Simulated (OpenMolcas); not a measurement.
# Multiconfigurational calculation for Cr⁴⁺

- system: Cr⁴⁺, among 8 point charges of −1.6 e at 1.59 Å, cube (Oh), whose field is part of the energies.
- method: state-averaged CASSCF, active space 2 electrons in the shell 3d, basis ANO-RCC-VDZP, DKH2 scalar Hamiltonian, spin-orbit coupling by RASSI with atomic mean-field integrals (OpenMolcas)

**Input**
```
&GATEWAY
Coord
1

Cr 0.0 0.0 0.0
Basis=ANO-RCC-VDZP
Group=XYZ
NoMove
AngMom=0.0 0.0 0.0
AMFI
XField
4 Angstrom 0
0.917987 0.917987 0.917987 -1.600000
0.917987 0.917987 -0.917987 -1.600000
0.917987 -0.917987 0.917987 -1.600000
0.917987 -0.917987 -0.917987 -1.600000
&SEWARD
&RASSCF
FileOrb=start.orb
Symmetry=1
Spin=3
nActEl=2 0 0
Inactive=3 6
Ras2=5 0
CIRoot=10 10 1
SDav=10
CIMx=300
Iter=120 100
PrWF=0.3
OrbListing=Nothing
MaxOrb=0
>>> COPY $Project.JobIph JOB001
&RASSCF
FileOrb=start.orb
Symmetry=1
Spin=1
nActEl=2 0 0
Inactive=3 6
Ras2=5 0
CIRoot=15 15 1
SDav=15
CIMx=300
Iter=120 100
PrWF=0.3
OrbListing=Nothing
MaxOrb=0
>>> COPY $Project.JobIph JOB002
&RASSI
NrOfJobIphs=2 10 15
1 2 3 4 5 6 7 8 9 10
1 2 3 4 5 6 7 8 9 10 11 12 13 14 15
IphNames
JOB001
JOB002
EJob
SpinOrbit
DIPRint=1.0
SOCoupling=1000.0
Subsets=2
Property=9
'ANGMOM' 1 'ANGMOM' 2 'ANGMOM' 3 'MLTPL  1' 1 'MLTPL  1' 2 'MLTPL  1' 3
'AMFI' 1 'AMFI' 2 'AMFI' 3
SOProperty=3
'ANGMOM' 1 'ANGMOM' 2 'ANGMOM' 3
```

The file start.orb holds starting orbitals from an earlier step. A driver script formed the levels outside the program, from RASSI's spin-orbit matrix and the active-space energies, averaged over the components of each term or state.

Hardware: 1 CPU thread, shared host.

Launched with:
```bash
OMP_NUM_THREADS=1 MOLCAS_MEM=1689 MOLCAS_PROJECT=a pymolcas a.inp > a.log  # once for each step of the input, in one work folder
```

**Output (extracts)**
```
--- SEWARD ---
Basis set label: CR.ANO-RCC...5S4P2D1F.

      Electronic valence basis set:
      ------------------
      Associated Effective Charge  24.000000 au
      Associated Actual Charge     24.000000 au
      Nuclear Model: Point charge

      Shell  nPrim  nBasis  Cartesian Spherical Contaminant
         s      21       5        X
         p      15       4        X
         d      10       2                 X
         f       6       1                 X
                  Relativistic Douglas-Kroll-Hess integrals:
                    - DKH order of Hamiltonian: 2
                    - DKH order of Properties : 0
                  Atomic mean-field integrals
--- RASSCF ---
Wave function specifications:
      -----------------------------

      Number of closed shell electrons          18
      Number of electrons in active shells       2
      Max number of holes in RAS1 space          0
      Max nr of electrons in RAS3 space          0
      Number of inactive orbitals                9
      Number of active orbitals                  5
      Number of secondary orbitals              20
      Spin quantum number                      1.0
      State symmetry                             1
Orbital specifications:
      -----------------------

      Symmetry species                           1   2
                                                ag  au
      Frozen orbitals                            0   0
      Inactive orbitals                          3   6
      Active orbitals                            5   0
      RAS1 orbitals                              0   0
      RAS2 orbitals                              5   0
      RAS3 orbitals                              0   0
      Secondary orbitals                         7  13
      Deleted orbitals                           0   0
      Number of basis functions                 15  19
      Number of CSFs                            10
      Number of root(s) required                10
      Iter CI   SX   CI       RASSCF       Energy    max ROT     max BLB   max BLB  Level Ln srch  Step   QN
          iter iter root      energy       change     param      element    value   shift minimum  type update
 Nr of preliminary CI iterations:   1
      Total energies have been shifted. Add                -1000.00 au
        1   1    7    0   -62.61797328    0.00E+00  -2.63E-01*   4  10 2 -6.01E-01*  0.26   0.00    SX    NO
        2   1    6    0   -63.01034082   -3.92E-01*  1.44E-02    6  12 2  1.37E-01*  0.51   0.00    SX    NO
        3   1    6    0   -63.01841074   -8.07E-03*  9.63E-03    3  12 2  8.53E-03*  0.49   0.00    SX    NO
        4   1    6    0   -63.01875966   -3.49E-04* -9.87E-04    5  11 2  5.61E-03*  0.49   0.00    SX    NO
        5   1    5    0   -63.01877717   -1.75E-05* -5.90E-04    5  11 2  7.01E-04*  0.49   1.23    QN   YES
        6   1    4    0   -63.01877818   -1.01E-06* -2.96E-05    3  10 1  4.55E-05   0.49   0.97    QN   YES
        7   1    3    0   -63.01877818   -2.69E-09  -3.38E-06    6  12 2 -4.03E-06   0.49   1.01    QN   YES
      Convergence after  7 iterations
        8   1    3    0   -63.01877818   -2.66E-11  -3.38E-06    3   9 1 -6.94E-07   0.49   1.01    QN   YES
      Natural orbitals and occupation numbers for root  1
      sym 1:  -0.000000  -0.000000   1.000000   0.000000   1.000000
      Natural orbitals and occupation numbers for root  2
      sym 1:   0.722938   0.000000   0.277062   0.277062   0.722938
      Natural orbitals and occupation numbers for root  3
      sym 1:   0.848327  -0.000000   0.848327   0.151673   0.151673
::    RASSCF root number  1 Total energy:  -1063.08387779
::    RASSCF root number  2 Total energy:  -1063.05130543
::    RASSCF root number  3 Total energy:  -1063.05130543
::    RASSCF root number  4 Total energy:  -1063.05130543
::    RASSCF root number  5 Total energy:  -1063.02744698
::    RASSCF root number  6 Total energy:  -1063.02744698
::    RASSCF root number  7 Total energy:  -1063.02744698
::    RASSCF root number  8 Total energy:  -1062.95588226
::    RASSCF root number  9 Total energy:  -1062.95588226
::    RASSCF root number 10 Total energy:  -1062.95588226
--- RASSCF ---
Wave function specifications:
      -----------------------------

      Number of closed shell electrons          18
      Number of electrons in active shells       2
      Max number of holes in RAS1 space          0
      Max nr of electrons in RAS3 space          0
      Number of inactive orbitals                9
      Number of active orbitals                  5
      Number of secondary orbitals              20
      Spin quantum number                      0.0
      State symmetry                             1
Orbital specifications:
      -----------------------

      Symmetry species                           1   2
                                                ag  au
      Frozen orbitals                            0   0
      Inactive orbitals                          3   6
      Active orbitals                            5   0
      RAS1 orbitals                              0   0
      RAS2 orbitals                              5   0
      RAS3 orbitals                              0   0
      Secondary orbitals                         7  13
      Deleted orbitals                           0   0
      Number of basis functions                 15  19
      Number of CSFs                            15
      Number of root(s) required                15
      Iter CI   SX   CI       RASSCF       Energy    max ROT     max BLB   max BLB  Level Ln srch  Step   QN
          iter iter root      energy       change     param      element    value   shift minimum  type update
 Nr of preliminary CI iterations:   1
      Total energies have been shifted. Add                -1000.00 au
        1   1    4    0   -62.93477437    0.00E+00   1.34E-02    6  13 1 -7.32E-03*  0.49   0.00    SX    NO
        2   1    6    0   -62.93546661   -6.92E-04*  1.23E-03    6  10 2 -7.37E-03*  0.48   0.00    SX    NO
        3   1    5    0   -62.93550174   -3.51E-05*  6.57E-04    3  10 1 -7.46E-04*  0.48   0.00    SX    NO
        4   1    5    0   -62.93550386   -2.11E-06*  1.19E-04    6  10 2 -3.50E-04*  0.48   0.00    SX    NO
        5   1    4    0   -62.93550399   -1.36E-07*  5.32E-05    3  10 1 -6.72E-05   0.48   1.33    QN   YES
        6   1    3    0   -62.93550400   -9.65E-09  -1.74E-06    1  10 2  3.60E-06   0.48   0.99    QN   YES
      Convergence after  6 iterations
        7   1    3    0   -62.93550400   -1.68E-11  -1.74E-06    6  10 2  8.97E-07   0.48   0.99    QN   YES
      Natural orbitals and occupation numbers for root  1
      sym 1:   0.945840   0.018173   0.072213   0.017934   0.945840
      Natural orbitals and occupation numbers for root  2
      sym 1:   0.945840   0.054040   0.000000   0.054280   0.945840
      Natural orbitals and occupation numbers for root  3
      sym 1:   0.815222   0.194504   0.839756   0.145103   0.005415
::    RASSCF root number  1 Total energy:  -1063.00257690
::    RASSCF root number  2 Total energy:  -1063.00257690
::    RASSCF root number  3 Total energy:  -1062.97100961
::    RASSCF root number  4 Total energy:  -1062.97100961
::    RASSCF root number  5 Total energy:  -1062.97100961
::    RASSCF root number  6 Total energy:  -1062.95495951
::    RASSCF root number  7 Total energy:  -1062.94072573
::    RASSCF root number  8 Total energy:  -1062.94072573
::    RASSCF root number  9 Total energy:  -1062.94072573
::    RASSCF root number 10 Total energy:  -1062.91683350
::    RASSCF root number 11 Total energy:  -1062.91683350
::    RASSCF root number 12 Total energy:  -1062.91363503
::    RASSCF root number 13 Total energy:  -1062.91363503
::    RASSCF root number 14 Total energy:  -1062.91363503
::    RASSCF root number 15 Total energy:  -1062.76266862
--- RASSI ---
SPIN-FREE ENERGIES:
  (Shifted by EMIN (a.u.) =      -1063.0838777925)

 SF State       Relative EMIN(au)   Rel lowest level(eV)    D:o, cm**(-1)      L_eff

     1             0.0000000000        0.0000000000              0.0000         3.0
     2             0.0325723619        0.8863391218           7148.8071         3.0
     3             0.0325723619        0.8863391218           7148.8071         3.0
     4             0.0325723619        0.8863391218           7148.8071         3.0
     5             0.0564308110        1.5355605933          12385.1314         2.9
     6             0.0564308110        1.5355605933          12385.1314         2.9
     7             0.0564308110        1.5355605933          12385.1314         2.9
    11             0.0813008906        2.2123099363          17843.4830         2.5
    12             0.0813008906        2.2123099363          17843.4830         2.5
    13             0.1128681870        3.0712998318          24771.7037         2.3
    14             0.1128681870        3.0712998318          24771.7037         2.3
    15             0.1128681870        3.0712998318          24771.7037         2.3
    10             0.1279955367        3.4829359859          28091.7732         1.1
     8             0.1279955367        3.4829359859          28091.7732         1.1
     9             0.1279955367        3.4829359859          28091.7732         1.1
    16             0.1289182795        3.5080450965          28294.2919         3.9
    17             0.1431520669        3.8953661852          31418.2471         4.0
    18             0.1431520669        3.8953661852          31418.2471         4.0
    19             0.1431520669        3.8953661852          31418.2471         4.0
    20             0.1670442910        4.5455067219          36661.9842         3.7
    21             0.1670442910        4.5455067219          36661.9842         3.7
    22             0.1702427577        4.6325414343          37363.9665         3.8
    23             0.1702427577        4.6325414343          37363.9665         3.8
    24             0.1702427577        4.6325414343          37363.9665         3.8
    25             0.3212091761        8.7405469558          70497.2655         0.5
     Dipole printing threshold changed to   1.00000000E+00
Eigenvalues of complex Hamiltonian:
   -----------------------------------
  (Shifted by EMIN (a.u.) =      -1063.0838777925)

 SO State       Relative EMIN(au)   Rel lowest level(eV)    D:o, cm**(-1)     J-value

     1            -0.0001620982        0.0000000000              0.0000         2.6
     2            -0.0001620982        0.0000000000              0.0000         2.5
     3            -0.0001620982        0.0000000000              0.0000         2.5
     4             0.0317881864        0.8694115356           7012.2769         2.4
     5             0.0321969645        0.8805349536           7101.9934         2.5
     6             0.0321969645        0.8805349536           7101.9934         2.5
     7             0.0321969645        0.8805349536           7101.9934         2.6
     8             0.0326057677        0.8916590554           7191.7153         2.5
     9             0.0326057677        0.8916590554           7191.7153         2.6
    10             0.0328712870        0.8988842039           7249.9900         2.6
    11             0.0328712870        0.8988842039           7249.9900         2.7
    12             0.0328712870        0.8988842039           7249.9900         2.7
    13             0.0554340879        1.5128492925          12201.9524         2.2
    14             0.0554340879        1.5128492925          12201.9524         2.3
    15             0.0554340879        1.5128492925          12201.9524         2.3
    16             0.0555285548        1.5154198678          12222.6855         2.4
    17             0.0555285548        1.5154198678          12222.6855         2.4
    18             0.0575702463        1.5709771264          12670.7850         3.2
    19             0.0575702463        1.5709771264          12670.7850         2.1
    20             0.0575702463        1.5709771264          12670.7850         3.2
    21             0.0585320106        1.5971480647          12881.8679         3.1
    22             0.0813942924        2.2192624459          17899.5588         1.8
    23             0.0813942924        2.2192624459          17899.5588         2.2
    24             0.1125890596        3.0681153050          24746.0188         1.9
    25             0.1125890596        3.0681153050          24746.0188         1.9
    26             0.1125890596        3.0681153050          24746.0188         1.5
    27             0.1265120855        3.4469801406          27801.7698         0.6
    28             0.1273136769        3.4687925539          27977.6988         0.8
    29             0.1273136769        3.4687925539          27977.6988         0.8
    30             0.1273136769        3.4687925539          27977.6988         1.1
    31             0.1287281675        3.5072828032          28288.1436         1.1
    32             0.1287281675        3.5072828032          28288.1436         2.0
    33             0.1289941682        3.5145210512          28346.5240         1.1
    34             0.1289941682        3.5145210512          28346.5240         1.8
    35             0.1289941682        3.5145210512          28346.5240         1.8
    36             0.1290168301        3.5151377128          28351.4977         3.1
    37             0.1431797417        3.9005301721          31459.8975         3.7
    38             0.1431797417        3.9005301721          31459.8975         3.7
    39             0.1431797417        3.9005301721          31459.8975         1.8
    40             0.1670871088        4.5510827708          36706.9581         2.6
    41             0.1670871088        4.5510827708          36706.9581         3.1
Weights of the five most important spin-orbit-free states for each spin-orbit state.

 SO State  Total energy (au)           Spin-free states, spin, and weights
 -------------------------------------------------------------------------------------------------------
    1        -0.000162       1 1.0  0.9954    2 1.0  0.0018    3 1.0  0.0014    4 1.0  0.0012   13 0.0  0.0001
    2        -0.000162       1 1.0  0.9954    4 1.0  0.0021    3 1.0  0.0017    2 1.0  0.0006   14 0.0  0.0001
    3        -0.000162       1 1.0  0.9954    2 1.0  0.0020    3 1.0  0.0013    4 1.0  0.0011   15 0.0  0.0001
    4         0.031788       2 1.0  0.3333    3 1.0  0.3333    4 1.0  0.3333    1 1.0  0.0000    5 1.0  0.0000
    5         0.032197       3 1.0  0.4839    4 1.0  0.4464    2 1.0  0.0609    1 1.0  0.0044    5 1.0  0.0018
    6         0.032197       2 1.0  0.4761    4 1.0  0.4759    3 1.0  0.0392    1 1.0  0.0044    6 1.0  0.0019
    7         0.032197       3 1.0  0.4681    2 1.0  0.4542    4 1.0  0.0689    1 1.0  0.0044    7 1.0  0.0019
    8         0.032606       3 1.0  0.3510    2 1.0  0.3262    4 1.0  0.3086    6 1.0  0.0081    5 1.0  0.0027
    9         0.032606       4 1.0  0.3486    2 1.0  0.3310    3 1.0  0.3062    7 1.0  0.0066    5 1.0  0.0058
   10         0.032871       4 1.0  0.5793    2 1.0  0.2417    3 1.0  0.1755    5 1.0  0.0014    7 1.0  0.0010
   11         0.032871       3 1.0  0.3765    2 1.0  0.3406    4 1.0  0.2795    6 1.0  0.0014    7 1.0  0.0012
   12         0.032871       3 1.0  0.4446    2 1.0  0.4142    4 1.0  0.1377    5 1.0  0.0013    7 1.0  0.0011
```

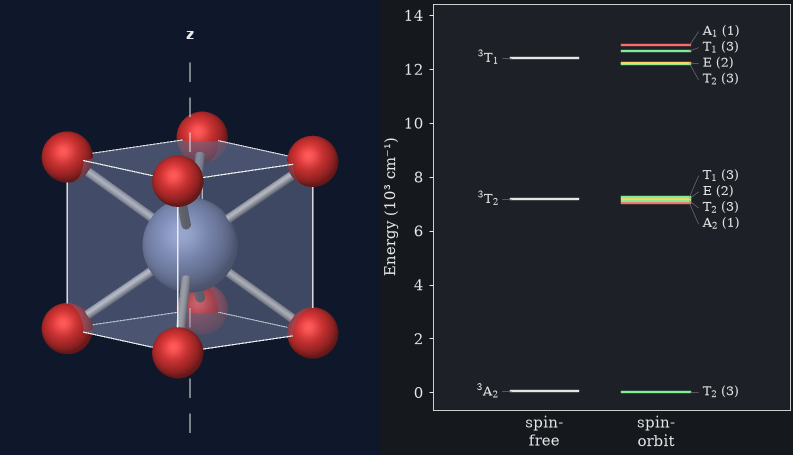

Fig. 1: Cr⁴⁺ (3d²) among 8 point charges of −1.6 e at 1.59 Å, arranged as: cube (Oh), with its levels. Labels give the representation in O, Td, D4 or D3 as the site allows (double group for half-integer spin) where it could be assigned and, in brackets, the degeneracy; spin-free states, where drawn, share the zero of the spin-orbit levels. The ground level is T₂, 3-fold degenerate, 100 % from states of spin multiplicity 3. The next level lies at 7,010 cm⁻¹ (A₂). The lowest spin-free state is ³A₂, from the free-ion F term; of the same spin there follow at 7,150 cm⁻¹ (³T₂) and 12,400 cm⁻¹ (³T₁) above it.

**Results in brief**

- outcome: converged
- energy of the lowest spin-free term: −1063.08388 hartree
- energy of the lowest spin-orbit level: −1063.08404 hartree
- largest spread among components of a term: 0.0 cm⁻¹
- wall time: 4.8 s

**Remarks**

Without dynamic correlation the splittings between terms come out too large, often by 20 to 50 %. To bear in mind: point charges lack covalency, field too small at true ligand charges.
